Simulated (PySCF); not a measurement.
# revPBE/def2-TZVPP run of BHF2 (SMILES FBF)

What is the vertical singlet–triplet gap of BHF2 at revPBE/def2-TZVPP? 

The results are computed with PySCF 2.14.0.

2 further runs of the same task are left out: 2 set aside as unsound or not needed. Runs told in other sessions of the task aren't counted.

## 1. The structure to begin with

BHF2 has 4 atoms, charge 0, and is taken as a singlet. As SMILES, `FBF`. The coordinates come from a PBE0-D4/def2-TZVP relaxation.

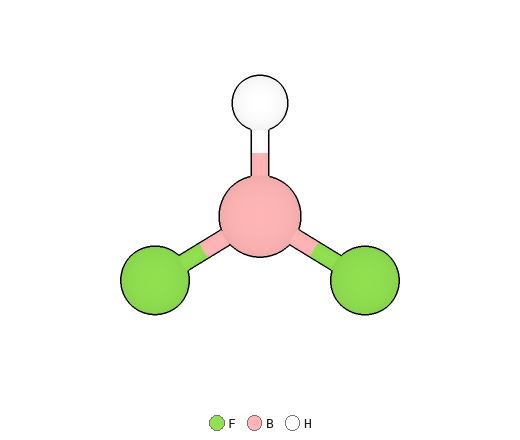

Viewed from a chosen angle; fluorine green, boron pink, hydrogen white.

## 2. The energy at revPBE/def2-TZVPP

input.py

```python
from pyscf import gto, dft

system = gto.M(
    atom='''
F      2.181311     0.863416    -0.683892
B     -0.003590    -0.058582     0.047621
F     -2.070006     0.999098    -0.829401
H     -0.107714    -1.803933     1.465672
''',
    spin=0,
    basis='def2-tzvpp',
    unit='bohr',
    max_memory=1860,
    verbose=4,
)

mf = dft.RKS(system, xc='revpbe')
mf.conv_tol = 1e-10
mf.grids.level = 5
mf.kernel()
if not mf.converged:
    mf = mf.newton().run(mf.mo_coeff, mf.mo_occ)

etot = mf.e_tot
print('Final energy', etot)
```

The run is started by

```console
$ OMP_NUM_THREADS=1 python input.py
```

The log of the run:

```text
PySCF version 2.14.0

[INPUT] num. atoms = 4
[INPUT] num. electrons = 24
[INPUT] charge = 0
[INPUT] spin (= nelec alpha-beta = 2S) = 0
[INPUT] symmetry False subgroup None
[INPUT] Mole.unit = bohr
[INPUT] Symbol           X                Y                Z      unit          X                Y                Z       unit  Magmom
[INPUT]  1 F      1.154300071129   0.456900070744  -0.361900061131 AA    2.181311000000   0.863416000000  -0.683892000000 Bohr   0.0
[INPUT]  2 B     -0.001899746187  -0.031000259370   0.025199947961 AA   -0.003590000000  -0.058582000000   0.047621000000 Bohr   0.0
[INPUT]  3 F     -1.095400001668   0.528699893076  -0.438900107914 AA   -2.070006000000   0.999098000000  -0.829401000000 Bohr   0.0
[INPUT]  4 H     -0.056999794097  -0.954600233627   0.775600221084 AA   -0.107714000000  -1.803933000000   1.465672000000 Bohr   0.0

nuclear repulsion = 61.8885496644335
number of shells = 39
number of NR pGTOs = 154
number of NR cGTOs = 107
basis = def2-tzvpp
ecp = {}

******** <class 'pyscf.dft.rks.RKS'> ********
method = RKS
initial guess = minao
damping factor = 0
level_shift factor = 0
DIIS = <class 'pyscf.scf.diis.CDIIS'>
diis_start_cycle = 1
diis_space = 8
diis_damp = 0
SCF conv_tol = 1e-10
SCF conv_tol_grad = None
SCF max_cycles = 50
direct_scf = True
direct_scf_tol = 1e-13
XC library pyscf.dft.libxc version 7.0.0
    S. Lehtola, C. Steigemann, M. J.T. Oliveira, and M. A.L. Marques.,  SoftwareX 7, 1–5 (2018)
XC functionals = revpbe
    Y. Zhang and W. Yang.,  Phys. Rev. Lett. 80, 890 (1998)
    J. P. Perdew, K. Burke, and M. Ernzerhof.,  Phys. Rev. Lett. 77, 3865 (1996)
    J. P. Perdew, K. Burke, and M. Ernzerhof.,  Phys. Rev. Lett. 78, 1396 (1997)
radial grids:
    Treutler-Ahlrichs [JCP 102, 346 (1995); DOI:10.1063/1.469408] (M4) radial grids

becke partition: Becke, JCP 88, 2547 (1988); DOI:10.1063/1.454033
pruning grids: <function nwchem_prune>
grids dens level: 5
symmetrized grids: False
atomic radii adjust function: <function treutler_atomic_radii_adjust>
small_rho_cutoff = 0
Set gradient conv threshold to 1e-05
Initial guess from minao.
tot grids = 154456
init E= -225.441090792886
  HOMO = -0.390550160635549  LUMO = -0.0723820925069916  gap/eV = 8.65779
cycle= 1 E= -225.211298254619  delta_E= 0.23  |g|= 0.624  |ddm|= 1.61
  HOMO = -0.25461776746406  LUMO = -0.0208433635213687  gap/eV = 6.36133
cycle= 2 E= -225.038707015134  delta_E= 0.173  |g|= 1.25  |ddm|= 0.827
  HOMO = -0.323827260428139  LUMO = -0.03949433359438  gap/eV = 7.73709
cycle= 3 E= -225.268297537681  delta_E= -0.23  |g|= 0.0341  |ddm|= 0.557
  HOMO = -0.334764234484823  LUMO = -0.0473629483262314  gap/eV = 7.82059
cycle= 4 E= -225.268620072102  delta_E= -0.000323  |g|= 0.0123  |ddm|= 0.0383
  HOMO = -0.332665258083466  LUMO = -0.0453335871808811  gap/eV = 7.81869
cycle= 5 E= -225.268652979926  delta_E= -3.29e-05  |g|= 0.0024  |ddm|= 0.00997
  HOMO = -0.33262635319954  LUMO = -0.0454950013645394  gap/eV = 7.81324
cycle= 6 E= -225.268654104265  delta_E= -1.12e-06  |g|= 0.000334  |ddm|= 0.00196
  HOMO = -0.332639360221954  LUMO = -0.0454875554184433  gap/eV = 7.81380
cycle= 7 E= -225.268654114725  delta_E= -1.05e-08  |g|= 0.000241  |ddm|= 0.000252
  HOMO = -0.332641913710471  LUMO = -0.0454888538710811  gap/eV = 7.81383
cycle= 8 E= -225.268654122975  delta_E= -8.25e-09  |g|= 4.66e-05  |ddm|= 0.000109
  HOMO = -0.332643342484975  LUMO = -0.0454910468066423  gap/eV = 7.81381
cycle= 9 E= -225.268654123307  delta_E= -3.32e-10  |g|= 2.82e-06  |ddm|= 2.62e-05
  HOMO = -0.332642921834285  LUMO = -0.0454908101992473  gap/eV = 7.81381
cycle= 10 E= -225.268654123308  delta_E= -1.25e-12  |g|= 2.63e-07  |ddm|= 1.72e-06
  HOMO = -0.332642916920459  LUMO = -0.0454907707737711  gap/eV = 7.81381
Extra cycle  E= -225.268654123308  delta_E= 5.68e-13  |g|= 2.5e-07  |ddm|= 4.95e-07
converged SCF energy = -225.268654123308
Final energy -225.26865412330778
```

Run time: 11 s. Hardware: 1 thread of Arm Neoverse V2, shared host; peak memory 0.53 GiB.

## 3. The triplet at the same level

job.py

```python
from pyscf import gto, dft

mol = gto.M(
    atom=[
    ('F', (1.154300, 0.456900, -0.361900)),
    ('B', (-0.001900, -0.031000, 0.025200)),
    ('F', (-1.095400, 0.528700, -0.438900)),
    ('H', (-0.057000, -0.954600, 0.775600)),
],
    basis='def2-tzvpp',
    verbose=4,
    spin=2,
    max_memory=1860,
    charge=0,
)

myscf = dft.UKS(mol)
myscf.xc = 'revpbe'
myscf.conv_tol = 1e-10
myscf.grids.level = 5
myscf.kernel()
if not myscf.converged:
    myscf = myscf.newton().run(myscf.mo_coeff, myscf.mo_occ)

etot = myscf.e_tot
print('Final energy', etot)
```

The run is started by

```console
$ OMP_NUM_THREADS=1 python job.py
```

The log of the run:

```text
PySCF version 2.14.0

[INPUT] num. atoms = 4
[INPUT] num. electrons = 24
[INPUT] charge = 0
[INPUT] spin (= nelec alpha-beta = 2S) = 2
[INPUT] symmetry False subgroup None
[INPUT] Mole.unit = angstrom
[INPUT] Symbol           X                Y                Z      unit          X                Y                Z       unit  Magmom
[INPUT]  1 F      1.154300000000   0.456900000000  -0.361900000000 AA    2.181310865585   0.863415866314  -0.683891884480 Bohr   0.0
[INPUT]  2 B     -0.001900000000  -0.031000000000   0.025200000000 AA   -0.003590479637  -0.058581509862   0.047621098339 Bohr   0.0
[INPUT]  3 F     -1.095400000000   0.528700000000  -0.438900000000 AA   -2.070005996849   0.999098202058  -0.829400796072 Bohr   0.0
[INPUT]  4 H     -0.057000000000  -0.954600000000   0.775600000000 AA   -0.107714389100  -1.803932558510   1.465671582213 Bohr   0.0

nuclear repulsion = 61.8885547887802
number of shells = 39
number of NR pGTOs = 154
number of NR cGTOs = 107
basis = def2-tzvpp
ecp = {}

******** <class 'pyscf.dft.uks.UKS'> ********
method = UKS
initial guess = minao
damping factor = 0
level_shift factor = 0
DIIS = <class 'pyscf.scf.diis.CDIIS'>
diis_start_cycle = 1
diis_space = 8
diis_damp = 0
SCF conv_tol = 1e-10
SCF conv_tol_grad = None
SCF max_cycles = 50
direct_scf = True
direct_scf_tol = 1e-13
number electrons alpha = 13  beta = 11
XC library pyscf.dft.libxc version 7.0.0
    S. Lehtola, C. Steigemann, M. J.T. Oliveira, and M. A.L. Marques.,  SoftwareX 7, 1–5 (2018)
XC functionals = revpbe
    Y. Zhang and W. Yang.,  Phys. Rev. Lett. 80, 890 (1998)
    J. P. Perdew, K. Burke, and M. Ernzerhof.,  Phys. Rev. Lett. 77, 3865 (1996)
    J. P. Perdew, K. Burke, and M. Ernzerhof.,  Phys. Rev. Lett. 78, 1396 (1997)
radial grids:
    Treutler-Ahlrichs [JCP 102, 346 (1995); DOI:10.1063/1.469408] (M4) radial grids

becke partition: Becke, JCP 88, 2547 (1988); DOI:10.1063/1.454033
pruning grids: <function nwchem_prune>
grids dens level: 5
symmetrized grids: False
atomic radii adjust function: <function treutler_atomic_radii_adjust>
small_rho_cutoff = 0
Set gradient conv threshold to 1e-05
tot grids = 154456
init E= -225.441091081931
[... the frontier-level lines of each cycle are left out ...]


cycle= 1 E= -224.94006114193  delta_E= 0.501  |g|= 0.406  |ddm|= 1.31


cycle= 2 E= -224.531860281359  delta_E= 0.408  |g|= 1.07  |ddm|= 0.901


cycle= 3 E= -224.99479808392  delta_E= -0.463  |g|= 0.0812  |ddm|= 0.829


cycle= 4 E= -224.996352868127  delta_E= -0.00155  |g|= 0.0702  |ddm|= 0.119


cycle= 5 E= -224.999058901813  delta_E= -0.00271  |g|= 0.00837  |ddm|= 0.0534


cycle= 6 E= -224.998904118918  delta_E= 0.000155  |g|= 0.0215  |ddm|= 0.02


cycle= 7 E= -224.999082714907  delta_E= -0.000179  |g|= 0.00484  |ddm|= 0.0182


cycle= 8 E= -224.999092727043  delta_E= -1e-05  |g|= 0.00109  |ddm|= 0.00414


cycle= 9 E= -224.999093304199  delta_E= -5.77e-07  |g|= 0.00024  |ddm|= 0.000652


cycle= 10 E= -224.999093330035  delta_E= -2.58e-08  |g|= 6.29e-05  |ddm|= 0.000112


cycle= 11 E= -224.999093332404  delta_E= -2.37e-09  |g|= 2.63e-06  |ddm|= 4.73e-05


cycle= 12 E= -224.999093332409  delta_E= -5.12e-12  |g|= 6.65e-07  |ddm|= 2.96e-06


Extra cycle  E= -224.999093332407  delta_E= 1.93e-12  |g|= 1.8e-06  |ddm|= 1.67e-06
converged SCF energy = -224.999093332407  <S^2> = 2.0024949  2S+1 = 3.0016628
Final energy -224.99909333240706
```

Wall time 21 s (1 thread of Arm Neoverse V2, shared host); peak memory 0.55 GiB.

## 4. What came out

Level: revPBE/def2-TZVPP.

```
                                        quantity          value
                           singlet: total energy  -225.26865 Eh
                          singlet: dipole moment         0.74 D
                            singlet: HOMO energy       -9.05 eV
                            singlet: LUMO energy       -1.24 eV
                          singlet: HOMO–LUMO gap        7.81 eV
                           triplet: total energy  -224.99909 Eh
                          triplet: dipole moment         1.23 D
     triplet: HOMO energy (highest over α and β)       -2.28 eV
                                   triplet: ⟨S²⟩          2.002
vertical energy of the triplet above the singlet       7.335 eV
```

At this shape the triplet lies 7.34 eV (169 kcal/mol) above the singlet.
